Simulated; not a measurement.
**K3NaS2: density, localisation and related maps**

Input

```
crystal:
  lattice:
    - [4.8686902857, 0.0, 0.0]
    - [-2.4343451429, 4.2164094706, 0.0]
    - [0.0, 0.0, 6.6888870373]
  atoms:
    - { symbol: K, position: [0.6666666667, 0.3333333333, 0.7487917724] }
    - { symbol: K, position: [0.6666666667, 0.3333333333, 0.2512082276] }
    - { symbol: K, position: [0.3333333333, 0.6666666667, 0.0] }
    - { symbol: Na, position: [0.0, 0.0, 0.5] }
    - { symbol: S, position: [0.3333333333, 0.6666666667, 0.5] }
    - { symbol: S, position: [0.0, 0.0, 0.0] }
basis:
  ecutwfc: 520.0
kpoints:
  mp_grid: { grid: [6, 6, 4] }
hamiltonian:
  xc: lda
scf:
  occupations: { method: gaussian, width: 0.05 }
output:
  forces: true
  stress: true
  eigenvalues: true
  write_density: true
  write_potential: true
  elf: true
  volumetric_format: npy
```

Launched as:

```sh
dft run input.yaml --threads 1 --pin off --max-ram 2048MiB --backend cpu --events-out ev --progress --plain --runs-dir out
```

Below, planes, directions and counts refer to the conventional cell (a = 4.87 Å, b = 4.87 Å, c = 6.69 Å, α = 90.00°, β = 90.00°, γ = 120.00°).

Space group P-6m2; a structure from a database of computed crystals, not necessarily the ambient phase; changed on purpose from its base cell (equal engineering shear yz, xz and xy +0.0000, equal normal strain along x, y and z -0.0167).

Method: DFT LDA, scalar-relativistic, plane waves, PAW.

The density is the valence pseudo-density of a PAW calculation; it isn't the true density close to the nuclei.

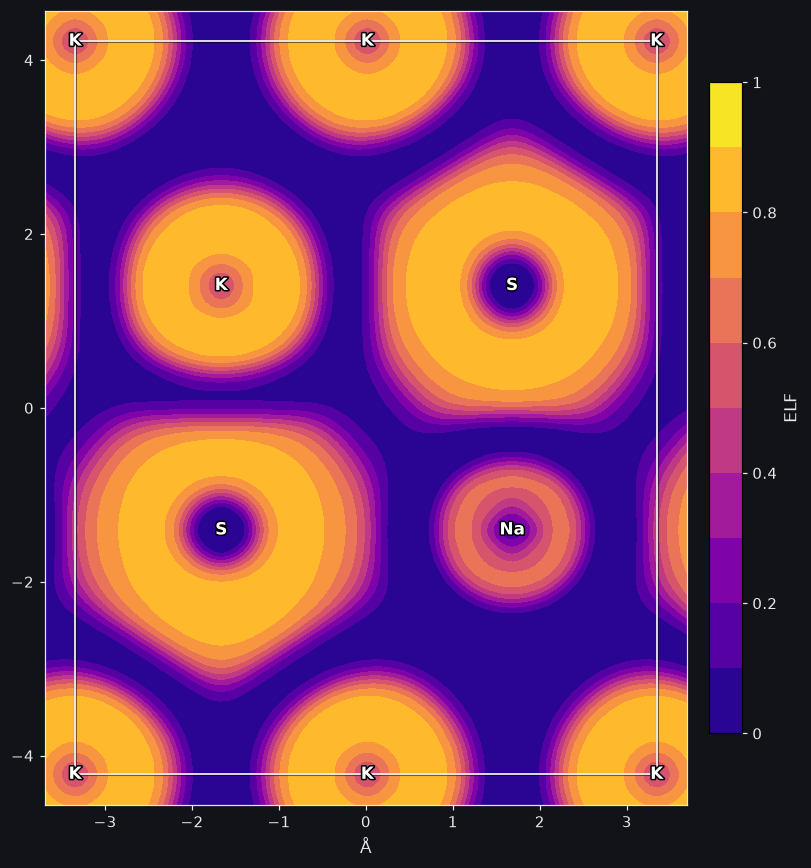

Figure 1. ELF on the (110) plane of the conventional cell.

Question: Interpret the plot.

Answer: The section cuts through K, Na and S sites.
K–S (2.81 Å): the ELF peaks at about 0.85 in the valence shell of S, 0.8 Å from its nucleus, and drops to about 0.10 between the two atoms (a largely ionic contact).
Na–S (2.81 Å): the ELF peaks at about 0.85 in the valence shell of S, 0.9 Å from its nucleus, and falls to about 0 next to Na (a closed-shell, largely ionic contact).
The features right at K and Na lie inside the PAW spheres, where the map follows smoothed inner orbitals and isn't to be read closely.

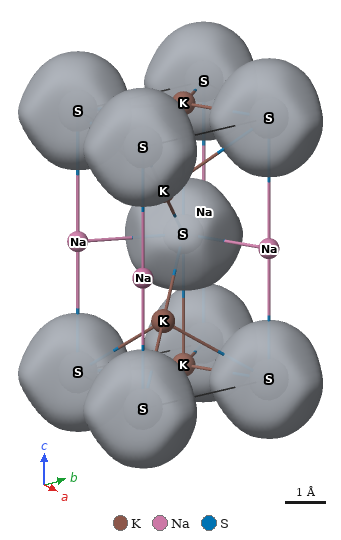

Figure 2. Isosurface of the electron localisation function at 0.65 (grey), seen slightly off an axis. Only the valence region is drawn (cores and ρ < 0.01 e/Å³ removed). Sticks mark near contacts.

Question: Where are the electrons localised?

Answer: At this value the surface marks out two regions wrapped around S (the valence shell of each), counted in one cell of 6 atoms. Any copies at cell faces, edges or corners count once.

Question: Metal or insulator at this level of theory?

Answer: It is gapped, with a Kohn–Sham gap of 2.4 eV on the k-point mesh (the band edges may lie off the mesh, which would make the gap smaller).

Cost: the LDA single point behind this (6 atoms in its input) took 5.8 s of wall time on one thread of Intel Xeon 6975P-C (Granite Rapids), with a peak memory of 0.46 GiB. The host was shared, and the program was a development build.
